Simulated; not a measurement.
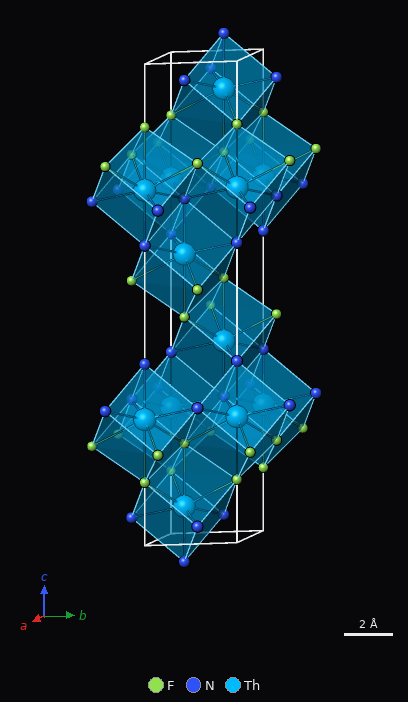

The structure as given in the input (polyhedral view of the cell 3 times as large as that of the calculation, set on its symmetry axes, seen slightly off an axis; polyhedra are completed across the faces of the cell).

Geometry relaxation, with input and output: ThNF

- system: ThNF (R-3m, 6 atoms in the cell)
- method: DFT PBE, scalar-relativistic, plane waves, PAW, no spin polarisation

The structure derives from a Materials Project entry.

**The program's output**
```
basis.fft_grid_basis auto: the FFT boxes are laid along the combinations [[1, 0, -1], [0, 1, -1], [0, 0, 1]] of the cell's own vectors, 4.016, 4.016 and 7.221 Å long. The dense box has 27×27×50 points. Along the cell's own vectors, as sized, it would have 50×50×50, 3.43 times as many. Of the 12 symmetry operations that the crystal satisfies within crystal.symmetry.tolerance (time reversal apart; of a slab, those that keep its plane) the dense box along the cell's own vectors carries 12, and the one as laid loses 8 of those. basis.fft_grid_basis: typed keeps the cell's own vectors: state it where this run's energies or levels are differenced outside the engine with another run's, or held beside a run that keeps those vectors.
Engine: dft, aarch64-unknown-linux-gnu
Pseudopotentials: kind: paw
Pseudopotential: F, paw, valence charge 7, recommended cutoff 420 eV (normal), F.paw
Pseudopotential: N, paw, valence charge 5, recommended cutoff 420 eV (normal), N.paw
Pseudopotential: Th, paw, valence charge 12, recommended cutoff 420 eV (normal), Th.paw
Functional definition: PBE
  parameter kappa = 0.804
  parameter beta = 0.06672455060314922
  exchange = pbe_x(kappa = kappa, mu = beta*pi^2/3)
  correlation = pbe_c(beta = beta)
Crystal: 6 atoms, lattice volume = 95.511 Å³
Basis set: ecut = 420 eV, 1883 PW (Γ), FFT grids on a1−a3, a2−a3, a3, exchange–correlation on 54×54×100 points (8 copies of the dense FFT grid, shifted against one another)
Bands: 30, of which v1, the nominal top of the filled ones, is band 24 counted from 1 (23 counted from 0)
Symmetry: 12 space group operations
Space group: R-3m (ITA 166), of the structure as read, at distance tolerance 4.6e-5 Å
k-points: 32 of 216
Non-local potential: F, projectors of the file, l = 0: 2, l = 1: 2, l = 2: 1
Non-local potential: N, projectors of the file, l = 0: 2, l = 1: 2, l = 2: 1
Non-local potential: Th, projectors of the file, l = 0: 3, l = 1: 2, l = 2: 2, l = 3: 3
PAW form: soft (Blöchl's): semilocal exchange-correlation on the pseudo side does not see the compensation charge
PAW one-centre angular grid: F, 110 points (default); XC on 64 Gauss nodes
PAW one-centre angular grid: N, 110 points (default); XC on 64 Gauss nodes
PAW one-centre angular grid: Th, 590 points (default); XC on 64 Gauss nodes
Initial density: superposition of atomic densities (neutral atoms: chi_scale 0, normalization atom), corrected by the library's trained network
Initial wavefunctions: pseudopotential atomic-orbital guess
Functional: x = pbe(κ = 0.804, μ = 0.2195149727645171), c = pbe(β = 0.06672455060314922)
SCF iter   1: F=—  HF=-28863.468790 eV  |F-HF|=—  |Δ(HF+E_count)|=         —  Δρ=3.39e-3  dr2=1.05e-2  ethr=1.77e-3  ⟨swp⟩=5.3  Hψ=4291  notcnv=0
preconditioner: auto → Resta (q_TF=auto, 2.433 Å⁻¹)  ε∞=4.6  [insulator: Δε(μ)=2.280 eV  Ē_g=13.219 eV  σ=0.050 eV  W_gap=1.00  n_scr=28 (ndim 8)  ℏωp=25.2 eV  f_vac=0.036  D(μ)=0.00/eV (n_scr^D=0)  ε∞_Penn≈4.6]
SCF iter   2: F=—  HF=-28863.471273 eV  |F-HF|=—  |Δ(HF+E_count)|=   2.48e-3  Δρ=1.85e-3  dr2=2.83e-3  ethr=2.19e-5  ⟨swp⟩=2.2  Hψ=2051  notcnv=0  defer=15
SCF iter   3: F=—  HF=-28863.472802 eV  |F-HF|=—  |Δ(HF+E_count)|=   1.53e-3  Δρ=5.92e-4  dr2=3.45e-4  ethr=5.90e-6  ⟨swp⟩=2.0  Hψ=1589  notcnv=0  defer=15
SCF iter   4: F=—  HF=-28863.472814 eV  |F-HF|=—  |Δ(HF+E_count)|=   1.17e-5  Δρ=2.17e-4  dr2=6.03e-5  ethr=7.18e-7  ⟨swp⟩=2.0  Hψ=1358  notcnv=0  defer=15
SCF iter   5: F=—  HF=-28863.472878 eV  |F-HF|=—  |Δ(HF+E_count)|=   6.35e-5  Δρ=6.65e-5  dr2=5.21e-6  ethr=1.26e-7  ⟨swp⟩=2.0  Hψ=1331  notcnv=0  defer=17
SCF iter   6: F=—  HF=-28863.472883 eV  |F-HF|=—  |Δ(HF+E_count)|=   5.38e-6  Δρ=6.08e-5  dr2=2.51e-6  ethr=1.09e-8  ⟨swp⟩=2.0  Hψ=1603  notcnv=0  defer=19
SCF iter   7: F=-28863.472883 eV  HF=-28863.472883 eV  |F-HF|=1.45e-7  |Δ(HF+E_count)|=   1.19e-7  Δρ=1.00e-5  dr2=8.50e-8  ethr=2.08e-10  ⟨swp⟩=12.2  Hψ=5663  notcnv=0
SCF 1 converged in 7 iterations: F = -28863.472883 eV  dr2 = 8.50e-8
  greatest PAW one-centre occupation: 0.979 electrons in one spin orbital (limit 2), on the Th atom at site 5 (counted from 0), in its partial waves of l = 0
relax step   1: F+E_penalty+E_count = -28863.47288297 eV  Δ(F+E_penalty+E_count) = +0.000e0 eV  max|allowed force component| = 6.011e-3 eV/Å  Δτ_max = 0.0000 Å  P = -0.181 GPa  Ω = 95.511 Å³  fix = [volume]  reactions: volume -0.181 GPa  (7 SCF iters, dr2 threshold 1.00e-7 eV, accepted)
Initial density: handed on by an earlier stage of this run
Initial wavefunctions: pseudopotential atomic-orbital guess (no wavefunctions were taken with the density)
iter 1 solved again at ethr=4.98e-9 eV; its pass at ethr=3.10e-3 eV (dr2=2.39e-6 eV) is discarded
SCF iter   1: F=—  HF=-28863.472846 eV  |F-HF|=—  |Δ(HF+E_count)|=         —  Δρ=1.08e-5  dr2=9.04e-8  ethr=4.98e-9  ⟨swp⟩=5.8  Hψ=8158  notcnv=0
preconditioner: auto → Resta (q_TF=auto, 2.433 Å⁻¹)  ε∞=4.6  [insulator: Δε(μ)=2.269 eV  Ē_g=13.212 eV  σ=0.050 eV  W_gap=1.00  n_scr=28 (ndim 8)  ℏωp=25.2 eV  f_vac=0.035  D(μ)=0.00/eV (n_scr^D=0)  ε∞_Penn≈4.6]
SCF iter   2: F=—  HF=-28863.472883 eV  |F-HF|=—  |Δ(HF+E_count)|=   3.73e-5  Δρ=6.25e-6  dr2=4.31e-8  ethr=1.88e-10  ⟨swp⟩=2.0  Hψ=1729  notcnv=0
SCF iter   3: F=—  HF=-28863.472883 eV  |F-HF|=—  |Δ(HF+E_count)|=   7.26e-8  Δρ=4.43e-6  dr2=1.57e-8  ethr=8.97e-11  ⟨swp⟩=2.0  Hψ=1347  notcnv=0
SCF iter   4: F=—  HF=-28863.472883 eV  |F-HF|=—  |Δ(HF+E_count)|=   1.48e-8  Δρ=1.63e-6  dr2=1.54e-9  ethr=3.27e-11  ⟨swp⟩=2.0  Hψ=1664  notcnv=0
SCF iter   5: F=—  HF=-28863.472883 eV  |F-HF|=—  |Δ(HF+E_count)|=   1.55e-9  Δρ=8.52e-7  dr2=4.46e-10  ethr=3.21e-12  ⟨swp⟩=2.0  Hψ=1404  notcnv=0
SCF iter   6: F=—  HF=-28863.472883 eV  |F-HF|=—  |Δ(HF+E_count)|=  7.09e-10  Δρ=5.42e-7  dr2=2.68e-10  ethr=1.00e-12  ⟨swp⟩=8.7  Hψ=4318  notcnv=0
SCF iter   7: F=-28863.472883 eV  HF=-28863.472883 eV  |F-HF|=1.09e-11  |Δ(HF+E_count)|=  2.18e-11  Δρ=9.31e-8  dr2=5.03e-12  ethr=1.00e-12  ⟨swp⟩=4.8  Hψ=3163  notcnv=0
SCF 2 converged in 7 iterations: F = -28863.472883 eV  dr2 = 5.03e-12
relax step   2: F+E_penalty+E_count = -28863.47288300 eV  Δ(F+E_penalty+E_count) = -2.905e-8 eV  max|allowed force component| = 5.991e-3 eV/Å  Δτ_max = 0.0000 Å  P = -0.181 GPa  Ω = 95.511 Å³  fix = [volume]  reactions: volume -0.181 GPa  stress off target by 1.55e-2 GPa on what of the cell is left free  SCF on the basis re-selected at this cell (its energy is not comparable with the rows above)  (7 SCF iters)
```

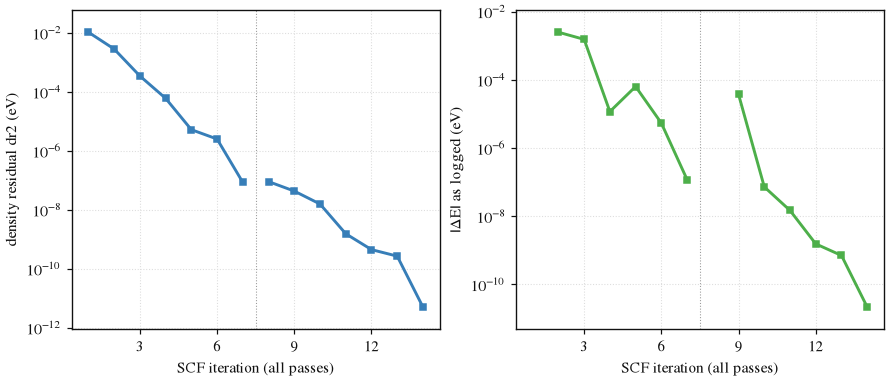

Convergence of the self-consistent field: density residual dr2 and size of the energy change against the SCF iteration. The dotted lines part the SCF passes of the relaxation: geometry steps, rejected trials and re-solves on a re-selected basis. The passes take 7 and 7 iterations.

```
basis re-selected at this cell: Δ(F+E_penalty+E_count) = -2.905e-8 eV, ΔP = -0.000 GPa vs the last step (what re-selecting the basis moved, of the pressure what is left beyond the Pulay correction that the steps carried, after the strain that the cell walked since its last selection, with what the two solves' SCF thresholds leave and, on support functions, any second-order correction that the steps lacked; it is no measure of the basis error at this ecutwfc). This SCF's stress stands 1.55e-2 GPa from its target on what of the cell is left free (relax.cell.stress_tol is 1.00e-1 GPa) and its largest allowed force component is 5.99e-3 eV/Å (relax.f_tol is 1.00e-2 eV/Å): within both
SCF converged after 7 iterations
Free energy (F): -28863.472883 eV
Harris-Foulkes:  -28863.472883 eV  (|F-HF|=1.09e-11)
Internal energy: -28863.472883 eV  (E = F + TS)
E sigma→0 (E₀):  -28863.472883 eV
Fermi energy:    13.026945 eV
--- Per-component energies (eV) ---
  E_band       = -6.931455
  E_kinetic    = 1130.200062
  E_local      = -2202.337535  (includes V_loc(G=0)·N_el)
  E_nonlocal   = 555.664737
  E_hartree    = 744.335869
  E_xc         = -1060.746598
  E_vxc        = -716.299548  (∫ρ·V_xc dr)
  E_paw        = -24752.386975  (= ΣΔE_a)
  E_vpaw       = -262.835214  (= ΣTr[D̂ρ^β])
  E_aug_tail   = 0.004308  (compensation charges beyond the density's cutoff)
  E_ewald      = -3278.206751
  E_smearing   = -0.000000  (= −TS)
  E_closure    = 0.000000  (closes the sum)
  Σ components = -28863.472883   (vs F -28863.472883, Δ=0.00e0)
--- Forces (eV/Å), atoms counted from 1 ---
  atom   1  F     -0.00000000    -0.00000000    -0.00145370
  atom   2  F      0.00000000     0.00000000     0.00145370
  atom   3  N      0.00000000    -0.00000000     0.00599103
  atom   4  N      0.00000000     0.00000000    -0.00599103
  atom   5  Th     0.00000000     0.00000000    -0.00030722
  atom   6  Th     0.00000000    -0.00000000     0.00030722
  max |Σ_I F_I| component: 1.16e-18 eV/Å
--- Stress (GPa, compression-positive) ---
       -0.173310       0.000000       0.000000
        0.000000      -0.173310      -0.000000
        0.000000      -0.000000      -0.196502
  P = ⅓ Tr σ = -0.1810 GPa (-1.810 kbar)
--- Band table (eV; the first three rows and the last of 32) ---
  k-point 0: bands = ["-26.1647", "-26.0656", "-12.3924", "-11.9077", "-5.3265", "-4.0785", "-4.0785", "-3.8562", "-3.8287", "-3.8287", "-0.5066", "0.5781", "5.4417", "5.6786", "5.6786", "6.3843", "6.3843", "6.5021", "9.6458", "9.6458", "9.6887", "9.6887", "9.9907", "10.8260", "14.1946", "15.5720", "15.6407", "15.6407", "15.6736", "15.8677"]
  k-point 1: bands = ["-26.1453", "-26.0584", "-12.3765", "-11.9546", "-5.4745", "-4.5588", "-4.1520", "-3.9356", "-3.8970", "-3.8155", "-0.0277", "0.8001", "5.5208", "5.7419", "5.8536", "6.4007", "6.5282", "6.5862", "9.3279", "9.7100", "9.7547", "9.9951", "10.0094", "10.8384", "14.5523", "15.4817", "15.5075", "15.6807", "15.7120", "15.8270"]
  k-point 2: bands = ["-26.1023", "-26.0478", "-12.3321", "-12.0639", "-5.7104", "-5.2719", "-4.2923", "-4.1240", "-4.0292", "-3.8058", "0.7105", "1.1776", "5.7949", "5.8541", "5.8852", "6.5558", "6.6664", "6.7596", "9.0691", "9.8501", "9.9831", "10.2943", "10.6939", "10.9348", "14.5872", "15.3669", "15.4927", "15.6322", "15.7977", "15.9047"]
  k-point 31: bands = ["-26.1532", "-26.0775", "-12.3837", "-11.9079", "-5.4653", "-4.0476", "-4.0476", "-3.8629", "-3.8629", "-3.6446", "-0.5495", "0.4369", "5.6927", "5.7832", "5.7832", "6.3092", "6.3092", "6.6274", "9.6054", "9.6054", "9.6523", "9.6523", "9.7050", "10.4741", "14.4681", "15.5531", "15.6433", "15.6433", "15.7564", "15.7564"]
--- Relaxed structure (1 steps of the walk, 1 accepted, 1 SCFs on fresh bases) ---
  F+E_penalty+E_count = -28863.47288300 eV   max|allowed force component| = 5.991e-3 eV/Å   (the final SCF, on the basis selected at the relaxed cell)
  cell:  # Å, volume = 95.5113 Å³
    - [2.007944248832527, 1.1592871525812203, 6.8384989414]
    - [-2.007944248832527, 1.1592871525812203, 6.8384989414]
    - [0.0, -2.3185743051624406, 6.8384989414]
  atoms:
    - { symbol: F, position: [0.1310523516, 0.1310523516, 0.1310523516] }
    - { symbol: F, position: [0.8689476483999999, 0.8689476483999999, 0.8689476483999999] }
    - { symbol: N, position: [0.6230037672, 0.6230037672, 0.6230037672] }
    - { symbol: N, position: [0.3769962328, 0.3769962328, 0.3769962328] }
    - { symbol: Th, position: [0.7379819280999999, 0.7379819280999999, 0.7379819280999999] }
    - { symbol: Th, position: [0.2620180718999999, 0.2620180718999999, 0.2620180718999999] }
```

**Trajectory as extended XYZ (Å, eV, eV/Å), 2 frames, from step=1 to step=2**
```
6
Lattice="2.0079 1.1593 6.8385 -2.0079 1.1593 6.8385 0.0000 -2.3186 6.8385" Properties=species:S:1:pos:R:3:forces:R:3 step=1 energy=-28863.47288 pressure_GPa=-0.18
F     0.0000    0.0000    2.6886    0.0000   0.0000  -0.0015
F     0.0000    0.0000   17.8269    0.0000   0.0000   0.0015
N     0.0000    0.0000   12.7812    0.0000   0.0000   0.0060
N     0.0000    0.0000    7.7343    0.0000   0.0000  -0.0060
Th    0.0000    0.0000   15.1401    0.0000   0.0000  -0.0004
Th    0.0000    0.0000    5.3754    0.0000   0.0000   0.0004
6
Lattice="2.0079 1.1593 6.8385 -2.0079 1.1593 6.8385 0.0000 -2.3186 6.8385" Properties=species:S:1:pos:R:3:forces:R:3 step=2 energy=-28863.47288 pressure_GPa=-0.18
F     0.0000    0.0000    2.6886    0.0000   0.0000  -0.0015
F     0.0000    0.0000   17.8269    0.0000   0.0000   0.0015
N     0.0000    0.0000   12.7812    0.0000   0.0000   0.0060
N     0.0000    0.0000    7.7343    0.0000   0.0000  -0.0060
Th    0.0000    0.0000   15.1401    0.0000   0.0000  -0.0003
Th    0.0000    0.0000    5.3754    0.0000   0.0000   0.0003
```

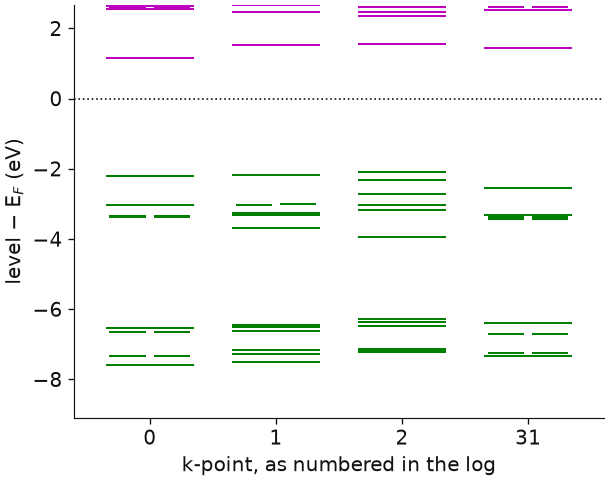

Kohn–Sham levels near the Fermi level (dotted) at the few k-points that the log prints; levels within 0.02 eV of each other stand side by side. Among these points the highest filled and lowest empty levels are 3.26 eV apart; the gap on the full mesh, 2.27 eV, has an edge at a point that isn't printed.

The run was set up as follows.

**The input**
```yaml
crystal:
  lattice:
    - [2.0079442488, 1.1592871526, 6.8384989414]
    - [-2.0079442488, 1.1592871526, 6.8384989414]
    - [0.0, -2.3185743052, 6.8384989414]
  atoms:
    - { symbol: F, position: [0.1310523516, 0.1310523516, 0.1310523516] }
    - { symbol: F, position: [0.8689476484, 0.8689476484, 0.8689476484] }
    - { symbol: "N", position: [0.6230037672, 0.6230037672, 0.6230037672] }
    - { symbol: "N", position: [0.3769962328, 0.3769962328, 0.3769962328] }
    - { symbol: Th, position: [0.7379819281, 0.7379819281, 0.7379819281] }
    - { symbol: Th, position: [0.2620180719, 0.2620180719, 0.2620180719] }
basis:
  ecutwfc: 420
  ecutrho_ratio: 4
kpoints:
  mp_grid: { grid: [6, 6, 6] }
hamiltonian:
  xc: pbe
scf:
  occupations: { method: gaussian, width: 0.05 }
output:
  forces: true
  stress: true
  eigenvalues: true
relax:
  f_tol: 0.01
  max_steps: 40
  cell: { stress_tol: 0.1, fix: [volume] }
```

Run as:
```bash
dft run input.yaml --threads 8 --pin off --max-ram 12288MiB --backend cpu --events-out ev --progress --plain --runs-dir out
```

**Key numbers**

| quantity | value |
| --- | --- |
| outcome | converged |
| space group (tolerance 0.01 Å) | R-3m (166) |
| electrons treated | 48 |
| free energy | −28863.4729 eV |
| Fermi energy | 13.027 eV |
| gap on the k-point mesh | 2.27 eV |
| pressure | −0.18 GPa |
| final volume | 95.51 Å³ |
| largest force (length of the vector) at the end | 0.006 eV/Å |
| final cell | a = 7.221 Å, b = 7.221 Å, c = 7.221 Å, α = 32.29°, β = 32.29°, γ = 32.29° |
| hardware | 8 threads of Arm Neoverse V1, 24 GiB of memory available, shared host |
| wall time | 2.3 s (CPU time 16 s) |
| peak memory | 0.55 GiB |

Spin–orbit coupling is left out, which matters for Th.
